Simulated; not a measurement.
## Energy of ZnO along an even scaling of the cell

System: ZnO (P2₁, 4 atoms in the cell).
Method: DFT PBEsol, scalar-relativistic, plane waves, PAW, PAW set soft_1, no spin polarisation.

The 6 runs differ only in the geometry, by an even scaling of the cell at fixed fractional positions. The structure derives from an entry of the Crystallography Open Database.

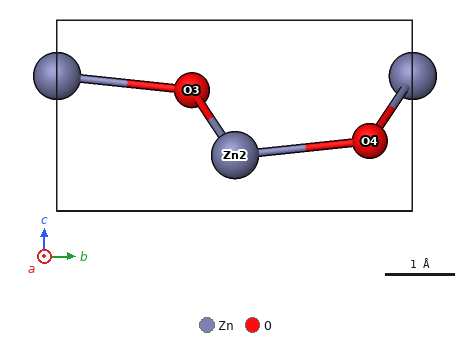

Figure 1. The structure of run 4 (ball-and-stick view of the cell of the calculation, set on other vectors, along the a axis; atoms are numbered from 1 in the order of the input).

**Input of run 4**
```yaml
crystal:
  lattice:
    - [3.2309318297, 0.0, 0.0]
    - [-1.6154659148, 2.7980690424, 0.0]
    - [0.0, 0.0, 5.2153681336]
  atoms:
    - { symbol: Zn, position: [0.2927877549, 0.6666666667, 0.0015754465] }
    - { symbol: Zn, position: [0.7072122451, 0.3333333333, 0.5015754465] }
    - { symbol: O, position: [0.3670099458, 0.6666666667, 0.3805245535] }
    - { symbol: O, position: [0.6329900542, 0.3333333333, 0.8805245535] }
basis:
  ecutwfc: 520.0
kpoints:
  mp_grid: { grid: [9, 9, 6] }
hamiltonian:
  xc: pbesol
  pseudopotentials: { kind: paw, paw: { folder: soft_1 } }
scf:
  occupations: { method: gaussian, width: 0.05 }
output:
  forces: true
  stress: true
  eigenvalues: true
```

Command:
```bash
dft run input.yaml --threads 1 --pin off --max-ram 2048MiB --backend cpu --events-out ev --progress --plain --runs-dir out
```

Run 2 differs from it as follows:
```diff
-    - [3.2309318297, 0.0, 0.0]
-    - [-1.6154659148, 2.7980690424, 0.0]
-    - [0.0, 0.0, 5.2153681336]
+    - [3.1769752681, 0.0, 0.0]
+    - [-1.588487634, 2.7513412894, 0.0]
+    - [0.0, 0.0, 5.1282714858]
```

**Results, with one run withheld**

| run | volume per atom (Å³) | free energy per atom, from the lowest run given (meV) | pressure (GPa) | gap on the mesh (eV) |
| --- | --- | --- | --- | --- |
| 1 | 10.925 | 29.60 | 12.37 | 0.78 |
| 2 | 11.206 | ? | ? | ? |
| 3 | 11.496 | 2.43 | 3.28 | 0.72 |
| 4 | 11.787 | 0.00 | −0.51 | 0.68 |
| 5 | 12.083 | 4.12 | −3.88 | 0.65 |
| 6 | 12.388 | 14.42 | −6.89 | 0.62 |

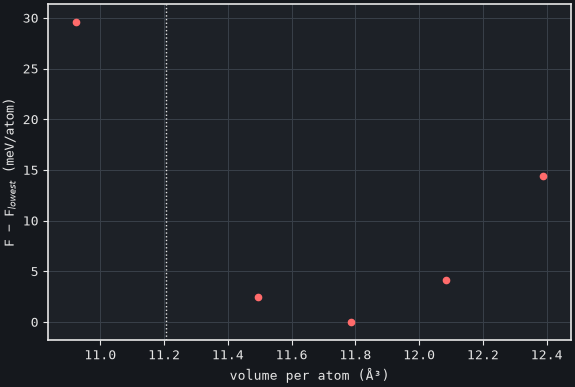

Figure 2. Free energy per atom of the runs given; the dotted line marks run 2.

What should run 2 give?

A cubic polynomial in V^(−2/3) (the Birch–Murnaghan form), fitted to the 5 runs given, misses them by under 0.01 meV per atom. With x = V^(−2/3) − 0.19384 Å⁻², it reads F = −0.036668 + 195.71 x + 3.2059e+05 x² + 3.8848e+05 x³ (meV per atom). At run 2 it gives 12.18 meV per atom, and the run itself gives 12.16. The slope of the fit gives a pressure −dF/dV of 7.59 GPa there, and the run prints 7.59 GPa. The fit has its minimum at 11.745 Å³ per atom, where V d²F/dV² gives 145 GPa. Cell shape and fractional positions are held, so this is the stiffness under even scaling; the relaxed bulk modulus wasn't computed. The gap on the mesh goes, without turning, from 0.78 eV in run 1 to 0.62 eV in run 6; run 2 has 0.75 eV. These are gaps of this functional on this mesh, which can miss the band edges; they aren't the measured gap.

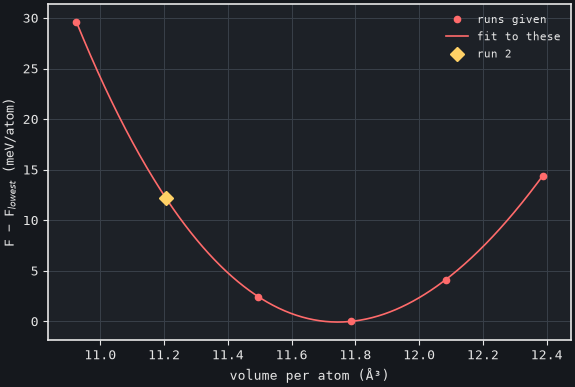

Figure 3. The fit and the withheld run.

**Output, shortened to warnings, some set-up lines, iterations and results (run 2)**
```
Warning: [file] the record states the generating functional pbe (its physics header spells it `PBE`), which answers neither for hamiltonian.xc's functional nor for the pbesol family's — results may be inconsistent (PPs are generated against a specific XC)
Warning: [file] the record states the generating functional pbe (its physics header spells it `PBE`), which answers neither for hamiltonian.xc's functional nor for the pbesol family's — results may be inconsistent (PPs are generated against a specific XC)
Basis set: ecut = 520 eV, 1189 PW (Γ), exchange–correlation on 48×48×80 points (8 copies of the dense FFT grid, shifted against one another)
Symmetry: 2 space group operations
k-points: 164 of 486 (time reversal used)
Initial density: superposition of atomic densities (chi_scale 0.1, normalization cell, long waves kept (reshape's long-wave potential 0.00 eV rms))
[...]
SCF iter   1: F=—  HF=-7685.081429 eV  |F-HF|=—  |Δ(HF+E_count)|=         —  Δρ=1.12e-1  dr2=2.97e0  ethr=3.10e-3  ⟨swp⟩=6.1  Hψ=19071  notcnv=0
SCF iter   2: F=—  HF=-7684.300981 eV  |F-HF|=—  |Δ(HF+E_count)|=   7.80e-1  Δρ=2.38e-2  dr2=2.19e-1  ethr=3.10e-3  ⟨swp⟩=2.9  Hψ=8537  notcnv=0
SCF iter   3: F=—  HF=-7684.190230 eV  |F-HF|=—  |Δ(HF+E_count)|=   1.11e-1  Δρ=1.91e-2  dr2=1.31e-1  ethr=6.09e-4  ⟨swp⟩=2.0  Hψ=8200  notcnv=0
SCF iter   4: F=—  HF=-7684.180642 eV  |F-HF|=—  |Δ(HF+E_count)|=   9.59e-3  Δρ=7.94e-3  dr2=1.55e-2  ethr=3.63e-4  ⟨swp⟩=2.1  Hψ=6892  notcnv=0
SCF iter   5: F=—  HF=-7684.191002 eV  |F-HF|=—  |Δ(HF+E_count)|=   1.04e-2  Δρ=2.21e-3  dr2=1.82e-3  ethr=4.31e-5  ⟨swp⟩=2.0  Hψ=8200  notcnv=0
SCF iter   6: F=—  HF=-7684.190953 eV  |F-HF|=—  |Δ(HF+E_count)|=   4.90e-5  Δρ=5.32e-4  dr2=9.37e-5  ethr=5.05e-6  ⟨swp⟩=2.0  Hψ=6125  notcnv=0
SCF iter   7: F=—  HF=-7684.190969 eV  |F-HF|=—  |Δ(HF+E_count)|=   1.66e-5  Δρ=1.17e-4  dr2=7.36e-6  ethr=2.60e-7  ⟨swp⟩=2.5  Hψ=6422  notcnv=0
SCF iter   8: F=—  HF=-7684.190979 eV  |F-HF|=—  |Δ(HF+E_count)|=   1.01e-5  Δρ=3.11e-5  dr2=4.21e-7  ethr=2.05e-8  ⟨swp⟩=2.0  Hψ=5975  notcnv=0
SCF iter   9: F=-7684.190980 eV  HF=-7684.190980 eV  |F-HF|=3.50e-9  |Δ(HF+E_count)|=   3.43e-7  Δρ=4.94e-6  dr2=1.03e-8  ethr=2.78e-10  ⟨swp⟩=6.6  Hψ=19388  notcnv=0
SCF 1 converged in 9 iterations: F = -7684.190980 eV  dr2 = 1.03e-8
SCF converged after 9 iterations
Free energy (F): -7684.190980 eV
Harris-Foulkes:  -7684.190980 eV  (|F-HF|=3.50e-9)
Internal energy: -7684.190980 eV  (E = F + TS)
E sigma→0 (E₀):  -7684.190980 eV
Fermi energy:    8.333267 eV
--- Per-component energies (eV) ---
  E_band       = 83.232581
  E_kinetic    = 632.191506
  E_local      = -4343.333244  (includes V_loc(G=0)·N_el)
  E_nonlocal   = 1760.277550
  E_hartree    = 1626.660508
  E_xc         = -296.214922
  E_vxc        = -283.350412  (∫ρ·V_xc dr)
  E_paw        = -4040.183002  (= ΣΔE_a)
  E_vpaw       = -935.877372  (= ΣTr[D̂ρ^β])
  E_aug_tail   = 0.000549  (compensation charges beyond the density's cutoff)
  E_ewald      = -3025.255213
  E_core_change = 1.665288  (= ΣΔE_core)
  E_smearing   = -0.000000  (= −TS)
  E_closure    = -0.000000  (closes the sum)
  Σ components = -7684.190980   (vs F -7684.190980, Δ=0.00e0)
--- Forces (eV/Å), atoms counted from 1 ---
  atom   1  Zn     0.25540096     0.01965750     0.09624897
  atom   2  Zn    -0.25540096    -0.01965750     0.09624897
  atom   3  O      0.00942289     0.02246222    -0.09625533
  atom   4  O     -0.00942289    -0.02246222    -0.09625533
  max |Σ_I F_I| component: 1.27e-5 eV/Å
--- Stress (GPa, compression-positive) ---
        7.784304       0.684722       0.000000
        0.684722       8.088845      -0.000000
        0.000000      -0.000000       6.893043
  P = ⅓ Tr σ = 7.5887 GPa (75.887 kbar)
```

The program warns: the PAW datasets were made with another functional.

Time and hardware: 5 timed runs behind this (PBEsol single point; inputs of 4 atoms) took 12 s of wall time each, on one thread of Intel Xeon 6975P-C (Granite Rapids). The hosts were shared with other jobs. The program was a development build.
